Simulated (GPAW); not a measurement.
Two runs for the La L₃ edge of atom 2 in La2BiO2 (I4/mmm). Run A: GPAW, LDA, excited-electron core hole (neutral cell), 20-atom cell with 7.7 Å between holes, 3×2×2 k points, dipole transitions, Gaussian full width 3.41 eV up to 4 eV, rising linearly to 3.5 eV at 25 eV, without spin-orbit coupling. Run B has a fault in its input.

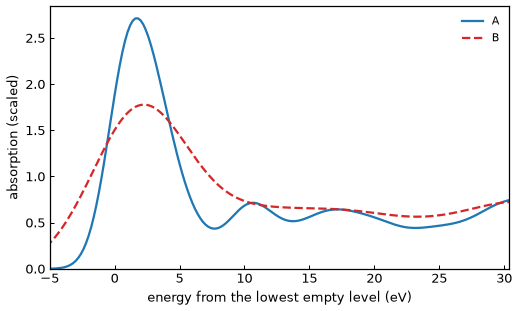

Energy from the lowest empty level; intensity scaled to a mean of 1 over the first 20 eV.

What went wrong in run B?

The broadening is far too large. Against the first run the r.m.s. difference is 31 %. The highest intensity below 24 eV goes from 1.8 eV (2.71) to 2.2 eV (1.78). Other settings could leave a like mark; this is the one that was changed.

What the underlying runs cost (GPAW, LDA, La2BiO2, cutoff 500 eV), all on 4 MPI ranks of Arm Neoverse V2, shared host:

| run | atoms | k-mesh | spectrum's k-mesh | empty bands | core hole | wall time |
| --- | --- | --- | --- | --- | --- | --- |
| SCF | 5 | 7×7×7 | – | – | – | 69 s |
| core-level spectrum | 20 | 3×2×2 | 3×2×2 | 322 | XCH | 9.8 min |
| core-level spectrum (altered settings) | 20 | 3×2×2 | 3×2×2 | 322 | XCH | 9.6 min |

[Hosts, paths, dates, database ids (printed as entryN), source tags and the programs' standing remarks are cut or masked in the printed files.]

[Lists of maxima count a maximum above −3 eV only where it reaches 4 % of the highest in the window and stands out from its surroundings by 2 % of it (1.5 % where it reaches 55 %); shoulders and weaker maxima are passed over, and of the rest the first, up to two pre-edge ones and the few strongest are named.]
